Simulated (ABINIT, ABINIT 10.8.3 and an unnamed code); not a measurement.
# K2LiAlF6 (Fm-3m): one GW calculation in two programs

Wanted: a cross-check of GW on K2LiAlF6 (Fm-3m) between programs and kinds of potentials.

Program: ABINIT 10.8.3 and the unnamed code. Level of theory: LDA and many-body steps on it, plane waves. Results are calculated unless marked as measured.

## (1) The structure

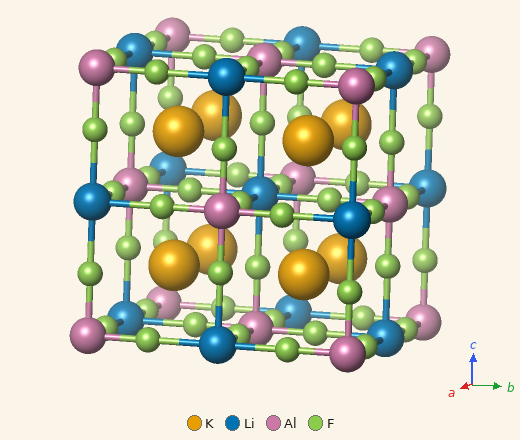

The cell as given, slightly off an axis (potassium orange, lithium blue, aluminium pink, fluorine green). This picture shows the conventional cell, with its axes. Some periodic images of atoms are drawn too.

The cell and positions come from the Crystallography Open Database and are kept as given unless a step says otherwise.

## (2) Empty states on the mesh, 2×2×2 mesh, 250 bands

This step: ABINIT 10.8.3; DFT, LDA, plane waves, norm-conserving pseudopotentials.

The sums over transitions need many empty states on a uniform mesh; this step solves for them.

The input, run.abi:

```
acell 3*1.0 Angstrom
rprim 
  0.000000000000 3.921000000000 3.921000000000
  3.921000000000 0.000000000000 3.921000000000
  3.921000000000 3.921000000000 -0.000000000000
ntypat 4
znucl 19 3 13 9
natom 10
typat 1 1 2 3 4 4 4 4 4 4
xred 
  0.250000000000 0.250000000000 0.250000000000
  0.750000000000 0.750000000000 0.750000000000
  0.500000000000 0.500000000000 0.500000000000
  0.000000000000 -0.000000000000 0.000000000000
  0.768900000000 0.231100000000 0.231100000000
  0.231100000000 0.768900000000 0.231100000000
  0.231100000000 0.768900000000 0.768900000000
  0.768900000000 0.231100000000 0.768900000000
  0.231100000000 0.231100000000 0.768900000000
  0.768900000000 0.768900000000 0.231100000000
pp_dirpath "pseudos"
pseudos "K.upf, Li.upf, Al.upf, F.upf"
ecut 36
ngkpt 2 2 2
nshiftk 1
shiftk 0 0 0
kptopt 1
chksymbreak 0
iscf -2
irdden 1
istwfk *1
nband 250
nbdbuf 22
tolwfr 1e-09
nstep 60
prtvol 0
indata_prefix "in"
outdata_prefix "out"
tmpdata_prefix "tmp"
```

Command:

```bash
> OMP_NUM_THREADS=1 mpirun -n 4 abinit run.abi > log
```

Numbers of over 12 decimals in the logs are rounded to 6 here.

Log:

```text
.Version 10.8.3 of ABINIT. v10.8.2 released Aug 2026.

 Symmetries : space group Fm -3 m (#225); Bravais cF (face-center cubic)
[... echo of the input left out ...]
== DATASET  1 ==================================================================
-   mpi_nproc: 4, omp_nthreads: 1 (-1 if OMP is not activated)
-    --> not optimal distribution: autoparal keyword recommended in input file <--

--- !DatasetInfo
iteration_state: {dtset: 1, }
dimensions: {natom: 10, nkpt: 3, mband: 250, nsppol: 1, nspinor: 1, nspden: 1, mpw: 8393, }
cutoff_energies: {ecut:  36.0, pawecutdg:  -1.0, }
[...]
2.89383    2.89383    2.89520    2.89520    2.91995    2.92588    2.92588    2.92588
   2.93208    2.93208    2.93208    2.95540    2.95547    2.95666    2.95675    2.95685
   2.97154    2.98092
 prteigrs : prtvol=0 or 1, do not print more k-points.

== END DATASET(S) ==============================================================
================================================================================

 -outvars: echo values of variables after computation  --------
            nband         250
             nkpt           3
          spgroup         225
 [... the other variables as echoed above ...]

 Calculation completed.
```

Elapsed: 3.6 min, on 4 MPI ranks of Arm Neoverse N1, shared host; peak memory 0.48 GiB; 14 min of CPU time.

This step gave:

| Item | Value |
| --- | --- |
| gap | 7.553 eV |
| k of the valence top | 0, 0, 0 |
| k of the conduction bottom | 0, 0, 0 |
| least direct gap | 7.553 eV |
| k points computed | 3 |
| lowest point of the top converged band, above the valence top | 75.7097 eV |

On this mesh the gap is 7.553 eV.

The density comes from a self-consistent run that is not shown.

## (3) Screening, 2×2×2 mesh, 112 bands, screening to 114.3 eV

The RPA dielectric matrix is built and inverted for each q.

This step: RPA screening on LDA, plane waves, norm-conserving pseudopotentials.

run.abi: that of step 2 with these lines changed.

```diff
@@ -28,10 +28,11 @@
 chksymbreak 0
-iscf -2
-irdden 1
 istwfk *1
-nband 250
-nbdbuf 22
-tolwfr 1e-09
-nstep 60
-prtvol 0
+occopt 1
+irdwfk 1
+optdriver 3
+nband 112
+ecuteps 4.2
+inclvkb 2
+awtr 1
+symchi 1
 indata_prefix "in"
```

Log:

```text
.Version 10.8.3 of ABINIT. v10.8.2 released Aug 2026.

 Symmetries : space group Fm -3 m (#225); Bravais cF (face-center cubic)
[... echo of the input left out ...]
== DATASET  1 ==================================================================
-   mpi_nproc: 4, omp_nthreads: 1 (-1 if OMP is not activated)

--- !DatasetInfo
iteration_state: {dtset: 1, }
dimensions: {natom: 10, nkpt: 3, mband: 112, nsppol: 1, nspinor: 1, nspden: 1, mpw: 8393, }
cutoff_energies: {ecut:  36.0, pawecutdg:  -1.0, }
electrons: {nelect:   6.60000000E+01, charge:   0.00000000E+00, occopt:   1.00000000E+00, tsmear:   1.00000000E-02, }

 SCREENING: Calculation of the susceptibility and dielectric matrices

 Based on a program developped by R.W. Godby, V. Olevano, G. Onida, and L. Reining.
 Incorporated in ABINIT by V. Olevano, G.-M. Rignanese, and M. Torrent.
.Using double precision arithmetic ; gwpc =  8

[... cell and pseudopotentials left out ...]
--------------------------------------------------------------------------------

 ==== K-mesh for the wavefunctions ====
 Number of points in the irreducible wedge :     3
[... list of points left out ...]
 Together with 48 symmetry operations and time-reversal symmetry
 yields     8 points in the full Brillouin Zone.

 ==== Q-mesh for the screening function ====
 Number of points in the irreducible wedge :     3
[... list of points left out ...]
 Together with 48 symmetry operations and time-reversal symmetry
 yields     8 points in the full Brillouin Zone.

 setmesh: FFT mesh size selected  =    40x   40x   40
          total number of points  =        64000

 vcoul_init : cutoff-mode = AUXILIARY_FUNCTION
 q-points for optical limit:   1
     1)      0.000010    0.000020    0.000030

- screening: taking advantage of time-reversal symmetry
- Maximum band index for partially occupied states nbvw = 33
- Remaining bands to be divided among processors   nbcw = 79
- Number of bands treated by each node ~19

 Number of electrons calculated from density =   66.0000; Expected =   66.0000
 average of density, n =  0.081120
 r_s =    1.4331
 omega_plasma =   27.4738 [eV]

 calculating chi0 at frequencies [eV] :
  1    0.000000E+00    0.000000E+00
  2    0.000000E+00    2.747382E+01

--------------------------------------------------------------------------------
  q-point number  1        q = ( 0.000000, 0.000000, 0.000000) [r.l.u.]
--------------------------------------------------------------------------------
[... chi0 elements left out ...]
 For q-point:  0.000010 0.000020 0.000030
  dielectric constant =   2.0524
  dielectric constant without local fields =   2.2002

  Average fulfillment of the sum rule on Im[epsilon] for q-point    1 :     36.56  [%]
[... wings left out ...]
  q-point number  2        q = ( 0.500000, 0.000000, 0.000000) [r.l.u.]
--------------------------------------------------------------------------------
[... chi0 elements left out ...]
  Average fulfillment of the sum rule on Im[epsilon] for q-point    2 :     42.47  [%]

 [... 1 further q-points ...]
```

Wall time 54 s (4 MPI ranks); peak memory 1.5 GiB; 3.6 min of CPU time.

This step gave:

- ε∞ with local fields, on this mesh, along the program's q direction: 2.052
- the same without local fields: 2.200
- plasma frequency: 27.47 eV
- plane waves in the screening matrix: 331

Local fields lower ε∞ by 7 %. On a Γ-centred mesh this coarse the value itself is usually too large, while a short band sum pulls it down.

## (4) ABINIT, norm-conserving, Godby-Needs plasmon pole

The self-energy is evaluated for the states that the input lists, and the levels follow from it, in one-shot runs by the linearised quasiparticle equation.

This step: G0W0 on LDA, plane waves, norm-conserving pseudopotentials.

run.abi: that of step 3 with these lines changed.

```diff
@@ -31,8 +31,15 @@
 irdwfk 1
-optdriver 3
+optdriver 4
 nband 112
+gwcalctyp 0
+ecutsigx 36
+symsigma 1
+nkptgw 1
+kptgw 
+  0.0000000000 0.0000000000 0.0000000000
+bdgw 
+  31 36
 ecuteps 4.2
-inclvkb 2
-awtr 1
-symchi 1
+irdscr 1
+ppmodel 1
 indata_prefix "in"
```

Log:

```text
.Version 10.8.3 of ABINIT. v10.8.2 released Aug 2026.

 Symmetries : space group Fm -3 m (#225); Bravais cF (face-center cubic)
[... echo of the input left out ...]
== DATASET  1 ==================================================================
-   mpi_nproc: 4, omp_nthreads: 1 (-1 if OMP is not activated)

--- !DatasetInfo
iteration_state: {dtset: 1, }
dimensions: {natom: 10, nkpt: 3, mband: 112, nsppol: 1, nspinor: 1, nspden: 1, mpw: 8393, }
cutoff_energies: {ecut:  36.0, pawecutdg:  -1.0, }
electrons: {nelect:   6.60000000E+01, charge:   0.00000000E+00, occopt:   1.00000000E+00, tsmear:   1.00000000E-02, }

 SIGMA: Calculation of the GW corrections

 Based on a program developped by R.W. Godby, V. Olevano, G. Onida, and L. Reining.
 Incorporated in ABINIT by V. Olevano, G.-M. Rignanese, and M. Torrent.
.Using double precision arithmetic ; gwpc =  8

[... cell and pseudopotentials left out ...]
--------------------------------------------------------------------------------

 ==== K-mesh for the wavefunctions ====
 Number of points in the irreducible wedge :     3
[... list of points left out ...]
 Together with 48 symmetry operations and time-reversal symmetry
 yields     8 points in the full Brillouin Zone.

 ==== Q-mesh for screening function ====
 Number of points in the irreducible wedge :     3
[... list of points left out ...]
 Together with 48 symmetry operations and time-reversal symmetry
 yields     8 points in the full Brillouin Zone.

 vcoul_init : cutoff-mode = AUXILIARY_FUNCTION
 q-points for optical limit:   1
     1)      0.000010    0.000020    0.000030
 setmesh: FFT mesh size selected  =    60x   60x   60
          total number of points  =       216000

 Number of electrons calculated from density =   66.0000; Expected =   66.0000
 average of density, n =  0.081120
 r_s =    1.4331
 omega_plasma =   27.4738 [eV]

 === KS Band Gaps ===
  >>>> For spin  1
   Minimum direct gap =   7.5533 [eV], located at k-point      :   0.0000  0.0000  0.0000
   Fundamental gap    =   7.5533 [eV], Top of valence bands at :   0.0000  0.0000  0.0000
                                       Bottom of conduction at :   0.0000  0.0000  0.0000
 SIGMA fundamental parameters:
 PLASMON POLE MODEL  1
 number of plane-waves for SigmaX                 8393
 number of plane-waves for SigmaC and W            331
 number of plane-waves for wavefunctions          8393
 number of bands                                   112
 number of independent spin polarizations            1
 number of spinorial components                      1
 number of k-points in IBZ                           3
 number of q-points in IBZ                           3
 number of symmetry operations                      48
 number of k-points in BZ                            8
 number of q-points in BZ                            8
 number of frequencies for dSigma/dE                 9
 frequency step for dSigma/dE [eV]                0.25
 number of omega for Sigma on real axis              0
 max omega for Sigma on real axis  [eV]           0.00
 zcut for avoiding poles [eV]                     0.10

 EPSILON^-1 parameters (SCR file):
 dimension of the eps^-1 matrix on file            331
 dimension of the eps^-1 matrix used               331
 number of plane-waves for wavefunctions          8393
 number of bands                                   112
 number of q-points in IBZ                           3
 number of frequencies                               2
 number of real frequencies                          1
 number of imag frequencies                          1

 matrix elements of self-energy operator (all in [eV])

 Perturbative Calculation

--- !SelfEnergy_ee
iteration_state: {dtset: 1, }
kpoint     : [   0.000,    0.000,    0.000, ]
spin       : 1
KS_gap     :    7.553
QP_gap     :   11.930
Delta_QP_KS:    4.376
data: !SigmaeeData |
     Band     E0 <VxcDFT>   SigX SigC(E0)      Z dSigC/dE  Sig(E)    E-E0       E
       31   0.311 -22.825 -30.265   5.070   0.828  -0.208 -24.786  -1.961  -1.650
       32   0.311 -22.825 -30.265   5.070   0.828  -0.208 -24.786  -1.961  -1.650
       33   0.311 -22.825 -30.265   5.070   0.828  -0.208 -24.786  -1.961  -1.650
       34   7.864 -11.404  -6.118  -2.596   0.898  -0.114  -8.989   2.415  10.279
       35  10.340 -10.711  -4.753  -2.508   0.902  -0.109  -7.599   3.112  13.452
       36  10.340 -10.711  -4.753  -2.508   0.902  -0.109  -7.599   3.112  13.452

== END DATASET(S) ==============================================================
================================================================================

 -outvars: echo values of variables after computation  --------
           etotal      0.0000000000E+00
            nband         112
             nkpt           3
          spgroup         225
 [... the other variables as echoed above ...]

 Calculation completed.
```

Elapsed: 12 s, on 4 MPI ranks; peak memory 1.3 GiB.

Numbers from this step:

```yaml
g0w0_gap_on_the_points_computed: 11.93 eV
starting_gap_on_the_mesh: 7.553 eV
k_of_the_valence_top: 0, 0, 0
k_of_the_conduction_bottom: 0, 0, 0
z_at_the_valence_top: 0.828
z_at_the_conduction_bottom: 0.898
least_direct_g0w0_gap_on_the_computed_points: 11.93 eV
```

The gap on the mesh goes from 7.55 eV to 11.93 eV, a correction of +4.38 eV.

## (5) Screening, 2×2×2 mesh, 112 bands, screening to 114.3 eV

This step: RPA screening on LDA, plane waves, norm-conserving pseudopotentials.

run.abi: that of step 4 with these lines changed.

```diff
@@ -31,15 +31,14 @@
 irdwfk 1
-optdriver 4
+optdriver 3
 nband 112
-gwcalctyp 0
-ecutsigx 36
-symsigma 1
-nkptgw 1
-kptgw 
-  0.0000000000 0.0000000000 0.0000000000
-bdgw 
-  31 36
 ecuteps 4.2
-irdscr 1
-ppmodel 1
+inclvkb 2
+awtr 1
+symchi 1
+gwcalctyp 2
+nfreqre 16
+freqremax 40 eV
+nfreqim 8
+spmeth 1
+nomegasf 120
 indata_prefix "in"
```

Log:

```text
.Version 10.8.3 of ABINIT. v10.8.2 released Aug 2026.

 Symmetries : space group Fm -3 m (#225); Bravais cF (face-center cubic)
[... echo of the input left out ...]
== DATASET  1 ==================================================================
-   mpi_nproc: 4, omp_nthreads: 1 (-1 if OMP is not activated)

--- !DatasetInfo
iteration_state: {dtset: 1, }
dimensions: {natom: 10, nkpt: 3, mband: 112, nsppol: 1, nspinor: 1, nspden: 1, mpw: 8393, }
cutoff_energies: {ecut:  36.0, pawecutdg:  -1.0, }
electrons: {nelect:   6.60000000E+01, charge:   0.00000000E+00, occopt:   1.00000000E+00, tsmear:   1.00000000E-02, }

 SCREENING: Calculation of the susceptibility and dielectric matrices

 Based on a program developped by R.W. Godby, V. Olevano, G. Onida, and L. Reining.
 Incorporated in ABINIT by V. Olevano, G.-M. Rignanese, and M. Torrent.
.Using double precision arithmetic ; gwpc =  8

[... cell and pseudopotentials left out ...]
--------------------------------------------------------------------------------

 ==== K-mesh for the wavefunctions ====
 Number of points in the irreducible wedge :     3
[... list of points left out ...]
 Together with 48 symmetry operations and time-reversal symmetry
 yields     8 points in the full Brillouin Zone.

 ==== Q-mesh for the screening function ====
 Number of points in the irreducible wedge :     3
[... list of points left out ...]
 Together with 48 symmetry operations and time-reversal symmetry
 yields     8 points in the full Brillouin Zone.

 setmesh: FFT mesh size selected  =    40x   40x   40
          total number of points  =        64000

 vcoul_init : cutoff-mode = AUXILIARY_FUNCTION
 q-points for optical limit:   1
     1)      0.000010    0.000020    0.000030

- screening: taking advantage of time-reversal symmetry
- Maximum band index for partially occupied states nbvw = 33
- Remaining bands to be divided among processors   nbcw = 79
- Number of bands treated by each node ~19

 Number of electrons calculated from density =   66.0000; Expected =   66.0000
 average of density, n =  0.081120
 r_s =    1.4331
 omega_plasma =   27.4738 [eV]

 calculating chi0 at frequencies [eV] :
  1    0.000000E+00    0.000000E+00
  2    2.666667E+00    0.000000E+00
  3    5.333333E+00    0.000000E+00
[...]
23    0.000000E+00    6.997103E+01
 24    0.000000E+00    9.851997E+01

--------------------------------------------------------------------------------
  q-point number  1        q = ( 0.000000, 0.000000, 0.000000) [r.l.u.]
--------------------------------------------------------------------------------
[... chi0 elements left out ...]
  [... further frequencies ...]

 No. of calculated frequencies >  15, stop printing
 For q-point:  0.000010 0.000020 0.000030
  dielectric constant =   2.0531
  dielectric constant without local fields =   2.2010

  Average fulfillment of the sum rule on Im[epsilon] for q-point    1 :     36.56  [%]
[... wings left out ...]
  q-point number  2        q = ( 0.500000, 0.000000, 0.000000) [r.l.u.]
--------------------------------------------------------------------------------
[... chi0 elements left out ...]
  [... further frequencies ...]

 No. of calculated frequencies >  15, stop printing
  Average fulfillment of the sum rule on Im[epsilon] for q-point    2 :     42.47  [%]

 [... 1 further q-points ...]
```

Wall time 64 s (4 MPI ranks); peak memory 2.1 GiB; 4.3 min of CPU time.

This step gave:

- ε∞ with local fields, on this mesh, along the program's q direction: 2.053
- the same without local fields: 2.201
- plasma frequency: 27.47 eV
- plane waves in the screening matrix: 331

(Continued in part 2 of 2.)

[Paths, hosts, dates, memory and timing lines, banners, echoed tables and standing remarks are left out of the program output.]

[Logs are printed without paths, hosts, clocks, repeated set-up lines and the standing remarks that a program may print on its own settings, such as how far it seeks lower states.]

[Runs of the session that timed out or met a known fault of the program may be left out.]

[Hosts, paths, dates, database ids (printed as entryN), source tags and the programs' standing remarks are cut or masked in the printed files.]

[G0W0 gaps are taken among the corrected bands and points alone; a level outside them can change the order at an edge.]

[Where the unnamed code stands beside ABINIT at settings called matched, ABINIT's density can come from a denser mesh and the files from another edition; pairs whose starting gaps differed by over 0.03 eV were left out, so agreement reads better than it is.]
